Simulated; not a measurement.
# Zr2Ga: energies, forces and stress near the listed structure

Aim: see how energy, forces, stress and gap of Zr2Ga answer to random distortions, distortions that keep the symmetry, other functionals. Nothing is relaxed unless a step says so.

Program: an electronic-structure code. Level of theory: DFT PBE, scalar-relativistic, plane waves, PAW. These are calculated values, not measurements.

2 further runs of the same task are left out: 1 that didn't finish, 1 set aside as unsound or not needed.

## (1) Starting point

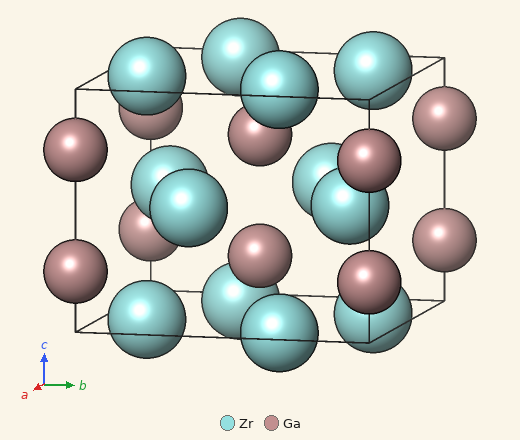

The starting structure, seen slightly off an axis (zirconium light teal, gallium pink). Atoms on the faces are drawn again on the opposite ones. The cell drawn here is the conventional one.

Structure file:

```cif
data_structure
_symmetry_space_group_name_H-M 'I4/mcm'
_symmetry_Int_Tables_number 140
_cell_length_a 6.7080
_cell_length_b 6.7080
_cell_length_c 5.4370
_cell_angle_alpha 90.000
_cell_angle_beta 90.000
_cell_angle_gamma 90.000
_cell_volume 244.65
loop_
_atom_site_label
_atom_site_type_symbol
_atom_site_symmetry_multiplicity
_atom_site_Wyckoff_symbol
_atom_site_fract_x
_atom_site_fract_y
_atom_site_fract_z
_atom_site_occupancy
Zr1 Zr 8 h 0.15430 0.65430 0.00000 1
Ga1 Ga 4 a 0.00000 0.00000 0.25000 1
```

The structure comes from the Crystallography Open Database.

## (2) Random moves and strain, cell strained

What differs from the listed cell: strain xx, yy, zz, yz, xz, xy = +1.2, +2.1, +2.5, +1.0, +0.3, +0.1 %; atoms moved by 0.10 Å root mean square, at most 0.13 Å.

The input, input.yaml:

```yaml
crystal:
  lattice:
    - [-3.3823106, 3.44990846, 2.81061836]
    - [3.39840412, -3.39553846, 2.76339404]
    - [3.38807948, 3.40130734, -2.74353836]
  atoms:
    - { symbol: Zr, position: [0.1630221635, 0.6796918117, 0.8286805009] }
    - { symbol: Zr, position: [0.6477357714, 0.8568921817, 0.502807096] }
    - { symbol: Zr, position: [0.8567017341, 0.3407834276, 0.1941340489] }
    - { symbol: Zr, position: [0.3194081015, 0.1409896162, 0.4928384019] }
    - { symbol: Ga, position: [0.7498996921, 0.7374399425, -0.0113655337] }
    - { symbol: Ga, position: [0.2632325374, 0.2442015296, -0.0070960048] }
basis:
  ecutwfc: 420
kpoints:
  mp_grid: { grid: [8, 8, 6] }
hamiltonian:
  xc: pbe
scf:
  occupations: { method: gaussian, width: 0.1 }
output:
  forces: true
  stress: true
  eigenvalues: true
  populations: true
```

Command:

```bash
$ dft run input.yaml --threads 1 --pin off --max-ram 1331MiB --backend cpu --events-out ev --progress --plain --runs-dir out
```

Log, shortened:

```text
Warning: RAYON_NUM_THREADS=1 ignored (pool sized by the plan → 1); use --threads N
[...]
Pseudopotentials: kind: paw
Pseudopotential: Zr, paw, valence charge 12, recommended cutoff 420 eV (normal), Zr.paw
Pseudopotential: Ga, paw, valence charge 13, recommended cutoff 420 eV (normal), Ga.paw
Functional definition: PBE
[...]
Crystal: 6 atoms, lattice volume = 129.570 Å³
Basis set: ecut = 420 eV, 2559 PW (Γ), exchange–correlation on 80×80×80 points (8 copies of the dense FFT grid, shifted against one another)
Bands: 45, of which v1, the nominal top of the filled ones, is band 37 counted from 1 (36 counted from 0)
Symmetry: 1 space group operations
Space group: P1 (ITA 1), of the structure as read, at distance tolerance 5.1e-5 Å
k-points: 196 of 384 (time reversal used)
[...]
SCF iter   1: F=—  HF=-24303.948181 eV  |F-HF|=—  |Δ(HF+E_count)|=         —  Δρ=3.25e-3  dr2=1.63e-2  ethr=1.77e-3  ⟨swp⟩=5.3  Hψ=34687  notcnv=0
[...]
SCF iter   7: F=-24303.945441 eV  HF=-24303.945441 eV  |F-HF|=3.31e-8  |Δ(HF+E_count)|=   2.21e-7  Δρ=4.71e-6  dr2=3.01e-8  ethr=1.35e-10  ⟨swp⟩=7.4  Hψ=35665  notcnv=0
[...]
SCF converged after 7 iterations
Free energy (F): -24303.945441 eV
[...]
E sigma→0 (E₀):  -24303.930782 eV
Entropy (-TS):   -0.029319 eV (-4.887 meV/atom)
Fermi energy:    12.310397 eV
[...]
--- Forces (eV/Å), atoms counted from 1 ---
  atom   1  Zr    -1.05827121     0.41666982    -0.06682122
  atom   2  Zr    -0.28942619     0.12686787     0.05976912
  atom   3  Zr     0.15083151    -0.05506175    -0.00263466
  atom   4  Zr    -0.20068888    -0.02750132     0.23689180
  atom   5  Ga     0.49274791    -0.18390434    -0.36612624
  atom   6  Ga     0.90480678    -0.27706912     0.13892023
[...]
--- Stress (GPa, compression-positive) ---
       -3.210102      -0.352435      -0.489005
       -0.352435      -5.530662      -1.148303
       -0.489005      -1.148303      -4.735217
  P = ⅓ Tr σ = -4.4920 GPa (-44.920 kbar)
--- Band table (eV; the first three rows and the last of 196) ---
[...]
--- Löwdin populations: 6 sites ---
  site symbol       q [e]
     0     Zr     11.5666
     1     Zr     11.5512
     2     Zr     11.5489
     3     Zr     11.6015
     4     Ga     13.7329
     5     Ga     13.7328
  spilling = 0.003597 (of n_electrons = 74.000000)
```

Wall time 70 s (1 thread of an x86-64 CPU, shared host); peak memory 1 GiB.

Per atom:

| atom | Löwdin electrons |
| --- | --- |
| Zr1 | 11.57 |
| Zr2 | 11.55 |
| Zr3 | 11.55 |
| Zr4 | 11.60 |
| Ga5 | 13.73 |
| Ga6 | 13.73 |

The Löwdin counts miss 0.27 of the 74 electrons, which the atomic orbitals do not span, so they are no charges.

## (3) Changing settings: xc_grid 4, mp_grid.grid [3, 3, 2], hubbard.sites [{species: Zr, l: d, u_eff: 2.0}], hubbard.double_counting fll

input.yaml, as its differences from that of step 2:

```diff
@@ -14,6 +14,8 @@
   ecutwfc: 420
+  xc_grid: 4
 kpoints:
-  mp_grid: { grid: [8, 8, 6] }
+  mp_grid: { grid: [3, 3, 2] }
 hamiltonian:
   xc: pbe
+  hubbard: { sites: [{ species: Zr, l: d, u_eff: 2.0 }], double_counting: fll }
 scf:
@@ -22,4 +24,3 @@
   forces: true
+  eigenvalues: true
   stress: true
-  eigenvalues: true
-  populations: true
```

Command:

```bash
$ dft run input.yaml --threads 1 --pin off --max-ram 1331MiB --backend cpu --events-out ev --progress --plain --runs-dir out
```

Log:

```text
Warning: RAYON_NUM_THREADS=1 ignored (pool sized by the plan → 1); use --threads N
Zr: projections on atomic orbitals take those of the free atom [Ar 3d10] 4s2 4p6 4d2 5s2, of charge +0.00 (hamiltonian.pseudopotentials.projection_atoms); the dataset's partial waves leave at most 4.4e-6 of an orbital's norm unspanned inside its sphere
Ga: projections on atomic orbitals take those of the free atom [Ar] 3d10 4s2 4p1, of charge +0.00 (hamiltonian.pseudopotentials.projection_atoms); the dataset's partial waves leave at most 1.1e-6 of an orbital's norm unspanned inside its sphere
Engine: dft, x86_64-unknown-linux-gnu
Pseudopotentials: kind: paw
Pseudopotential: Zr, paw, valence charge 12, recommended cutoff 420 eV (normal), Zr.paw
Pseudopotential: Ga, paw, valence charge 13, recommended cutoff 420 eV (normal), Ga.paw
Functional definition: PBE
  parameter kappa = 0.804
  parameter beta = 0.06672455060314922
  exchange = pbe_x(kappa = kappa, mu = beta*pi^2/3)
  correlation = pbe_c(beta = beta)
Crystal: 6 atoms, lattice volume = 129.570 Å³
Basis set: ecut = 420 eV, 2559 PW (Γ), exchange–correlation on 160×160×160 points (64 copies of the dense FFT grid, shifted against one another)
Bands: 45, of which v1, the nominal top of the filled ones, is band 37 counted from 1 (36 counted from 0)
Symmetry: 1 space group operations
Space group: P1 (ITA 1), of the structure as read, at distance tolerance 5.1e-5 Å
k-points: 10 of 18 (time reversal used)
Non-local potential: Zr, projectors of the file, l = 0: 3, l = 1: 2, l = 2: 2, l = 3: 2
Non-local potential: Ga, projectors of the file, l = 0: 2, l = 1: 2, l = 2: 3, l = 3: 1
PAW form: soft (Blöchl's): semilocal exchange-correlation on the pseudo side does not see the compensation charge
PAW one-centre angular grid: Zr, 590 points (default); XC on 64 Gauss nodes
PAW one-centre angular grid: Ga, 590 points (default); XC on 64 Gauss nodes
Initial density: superposition of atomic densities (chi_scale 0.1, normalization cell, long waves of neutral atoms under a Hubbard term (reshape's long-wave potential 0.00 eV rms, cloud 2.97 Å wide))
Initial wavefunctions: pseudopotential atomic-orbital guess
Functional: x = pbe(κ = 0.804, μ = 0.2195149727645171), c = pbe(β = 0.06672455060314922)
SCF iter   1: F=—  HF=-24296.484264 eV  |F-HF|=—  |Δ(HF+E_count)|=         —  Δρ=4.69e-2  dr2=3.66e0  ethr=3.10e-3  ⟨swp⟩=5.6  Hψ=1778  notcnv=0
preconditioner: auto → Kerker (q_TF=auto, 2.485 Å⁻¹)  [metal: Δε(μ)=0.094 eV  Ē_g=8.254 eV  σ=0.100 eV  W_gap=0.49  n_scr=34 (ndim 8)  ℏωp=21.1 eV  f_vac=0.000  D(μ)=5.28/eV (n_scr^D=46)]
SCF iter   2: F=—  HF=-24295.880419 eV  |F-HF|=—  |Δ(HF+E_count)|=   6.04e-1  Δρ=2.16e-2  dr2=9.12e-1  ethr=3.10e-3  ⟨swp⟩=2.0  Hψ=803  notcnv=0  defer=17
preconditioner: auto → Resta (q_TF=auto, 2.485 Å⁻¹)  ε∞=6.4  [insulator: Δε(μ)=0.099 eV  Ē_g=9.114 eV  σ=0.100 eV  W_gap=0.52  n_scr=34 (ndim 8)  ℏωp=21.1 eV  f_vac=0.000  D(μ)=5.22/eV (n_scr^D=46)  ε∞_Penn≈6.4]
SCF iter   3: F=—  HF=-24295.712002 eV  |F-HF|=—  |Δ(HF+E_count)|=   1.68e-1  Δρ=1.19e-2  dr2=2.62e-1  ethr=1.23e-3  ⟨swp⟩=2.0  Hψ=706  notcnv=0  defer=17
SCF iter   4: F=—  HF=-24295.640344 eV  |F-HF|=—  |Δ(HF+E_count)|=   7.17e-2  Δρ=3.02e-3  dr2=7.50e-3  ethr=3.54e-4  ⟨swp⟩=2.0  Hψ=706  notcnv=0  defer=17
SCF iter   5: F=—  HF=-24295.645966 eV  |F-HF|=—  |Δ(HF+E_count)|=   5.62e-3  Δρ=1.43e-3  dr2=4.94e-3  ethr=1.01e-5  ⟨swp⟩=2.0  Hψ=696  notcnv=0  defer=17
SCF iter   6: F=—  HF=-24295.645769 eV  |F-HF|=—  |Δ(HF+E_count)|=   1.96e-4  Δρ=5.21e-4  dr2=5.47e-4  ethr=6.68e-6  ⟨swp⟩=2.0  Hψ=526  notcnv=0  defer=17
SCF iter   7: F=—  HF=-24295.645730 eV  |F-HF|=—  |Δ(HF+E_count)|=   3.98e-5  Δρ=2.16e-4  dr2=1.80e-4  ethr=7.39e-7  ⟨swp⟩=2.0  Hψ=542  notcnv=0  defer=17
SCF iter   8: F=—  HF=-24295.645712 eV  |F-HF|=—  |Δ(HF+E_count)|=   1.71e-5  Δρ=5.71e-5  dr2=2.82e-6  ethr=2.43e-7  ⟨swp⟩=2.0  Hψ=502  notcnv=0  defer=17
SCF iter   9: F=—  HF=-24295.645720 eV  |F-HF|=—  |Δ(HF+E_count)|=   7.18e-6  Δρ=1.98e-5  dr2=4.27e-7  ethr=3.82e-9  ⟨swp⟩=2.0  Hψ=652  notcnv=0  defer=17
SCF iter  10: F=-24295.645720 eV  HF=-24295.645720 eV  |F-HF|=1.71e-8  |Δ(HF+E_count)|=   1.14e-7  Δρ=5.53e-6  dr2=2.86e-8  ethr=1.35e-10  ⟨swp⟩=10.4  Hψ=1904  notcnv=0
SCF 1 converged in 10 iterations: F = -24295.645720 eV  dr2 = 2.86e-8
SCF converged after 10 iterations
Free energy (F): -24295.645720 eV
Harris-Foulkes:  -24295.645720 eV  (|F-HF|=1.71e-8)
Internal energy: -24295.619290 eV  (E = F + TS)
E sigma→0 (E₀):  -24295.632505 eV
Entropy (-TS):   -0.026430 eV (-4.405 meV/atom)
Fermi energy:    12.558961 eV
--- Per-component energies (eV) ---
  E_band       = -432.330847
  E_kinetic    = 1555.052437
  E_local      = -6341.748498  (includes V_loc(G=0)·N_el)
  E_nonlocal   = 1160.466587
  E_hartree    = 2599.407212
  E_xc         = -784.842558
  E_vxc        = -879.471006  (∫ρ·V_xc dr)
  E_hubbard    = 8.316036  (on-site DFT+U / exact-exchange correction)
  E_vhub       = 4.751632  (the Hubbard potential's part of the band-sum identity)
  E_paw        = -15785.331521  (= ΣΔE_a)
  E_vpaw       = -1130.192536  (= ΣTr[D̂ρ^β])
  E_aug_tail   = -0.000132  (compensation charges beyond the density's cutoff)
  E_ewald      = -6706.938854
  E_smearing   = -0.026430  (= −TS)
  E_closure    = 0.000000  (closes the sum)
  Σ components = -24295.645720   (vs F -24295.645720, Δ=0.00e0)
--- Forces (eV/Å), atoms counted from 1 ---
  atom   1  Zr    -1.09952986     0.40061301    -0.17525552
  atom   2  Zr    -0.33812125     0.19027217     0.01443161
  atom   3  Zr     0.23292355    -0.03131727     0.06454343
  atom   4  Zr    -0.16798532    -0.08122021     0.31836897
  atom   5  Ga     0.41191983    -0.17401012    -0.40259079
  atom   6  Ga     0.96078656    -0.30433497     0.18050007
  max |Σ_I F_I| component: 6.48e-6 eV/Å
--- Stress (GPa, compression-positive) ---
       -2.305676      -0.566494      -0.656986
       -0.566494      -3.496955      -1.228731
       -0.656986      -1.228731      -2.178969
  P = ⅓ Tr σ = -2.6605 GPa (-26.605 kbar)
--- Band table (eV; the first three rows and the last of 10) ---
  k-point 0: bands = ["-36.4768", "-36.4356", "-36.3513", "-36.2532", "-14.6653", "-14.6013", "-14.5305", "-14.5189", "-14.4957", "-14.4651", "-14.4008", "-14.3571", "-14.2845", "-14.1611", "-14.1187", "-14.0430", "-1.4854", "-1.3813", "-1.3698", "-1.2573", "-1.2390", "-1.2364", "-1.2190", "-1.2009", "-1.1909", "-1.1132", "4.3196", "8.2307", "10.2431", "10.6429", "10.9760", "11.0548", "11.6632", "11.8144", "11.9289", "11.9520", "12.0328", "12.3810", "13.9479", "14.1074", "14.5952", "14.6871", "14.8467", "15.6852", "15.7892"]
  k-point 1: bands = ["-36.4586", "-36.4375", "-36.3620", "-36.2535", "-14.6765", "-14.6126", "-14.5328", "-14.5075", "-14.4756", "-14.4402", "-14.4174", "-14.2826", "-14.2450", "-14.2220", "-14.2022", "-14.0460", "-1.4844", "-1.3848", "-1.3564", "-1.2557", "-1.2477", "-1.2342", "-1.2237", "-1.2012", "-1.1886", "-1.1095", "5.1064", "8.3365", "8.5573", "9.9713", "11.0829", "11.3144", "11.5827", "11.7360", "11.8117", "11.9826", "12.2844", "12.8612", "13.7536", "13.9909", "14.2265", "14.9577", "15.0519", "15.3577", "16.2675"]
  k-point 2: bands = ["-36.4608", "-36.4386", "-36.3559", "-36.2554", "-14.7004", "-14.6544", "-14.5479", "-14.5035", "-14.4378", "-14.3981", "-14.3758", "-14.3179", "-14.2726", "-14.2428", "-14.1511", "-14.0569", "-1.3906", "-1.3372", "-1.3253", "-1.2536", "-1.2492", "-1.2408", "-1.2374", "-1.2301", "-1.2242", "-1.1986", "5.1708", "6.9935", "9.8077", "10.4707", "10.7980", "11.3690", "11.8406", "11.9542", "12.0715", "12.2446", "12.3879", "12.9684", "13.3933", "13.5450", "13.9413", "15.0255", "15.2605", "15.3909", "15.7838"]
  k-point 9: bands = ["-36.4525", "-36.4354", "-36.3616", "-36.2584", "-14.6743", "-14.6583", "-14.5604", "-14.4907", "-14.4514", "-14.4085", "-14.3889", "-14.2774", "-14.2460", "-14.2132", "-14.1931", "-14.1099", "-1.4834", "-1.3735", "-1.3595", "-1.2561", "-1.2518", "-1.2317", "-1.2273", "-1.1993", "-1.1885", "-1.1071", "5.5326", "8.8710", "8.9324", "9.2132", "9.6401", "11.4099", "11.6004", "11.7414", "12.1004", "12.2005", "12.5237", "12.9231", "13.2326", "13.9832", "14.1672", "14.3607", "14.8460", "15.3484", "15.7003"]
Occupation matrices written to <dir>
```

Wall time 8.1 s (1 thread of an x86-64 CPU, shared host); peak memory 0.6 GiB.

| run | ending | energy change | pressure (GPa) | gap (eV) | force (eV/Å) | cycles | time |
| --- | --- | --- | --- | --- | --- | --- | --- |
| step 2 | converged | 0 | -4.5 | 0.00 | 1.14 | 7 | 70 s |
| variant | converged | +1.38 eV/atom (U changed: no physical gain or loss) | -2.7 | 0.00 | 1.18 | 10 | 8.1 s |

Changing the numerical grids, k-point mesh and Hubbard U moves the energy by +1.38 eV/atom, and the pressure goes from -4.5 to -2.7 GPa and the largest force goes from 1.14 to 1.18 eV/Å. The U term adds an energy of its own, so the shift says nothing about which run is better. Cost: 10 SCF cycles against 7, 8.1 s against 70 s.

(Continued in part 2 of 2.)
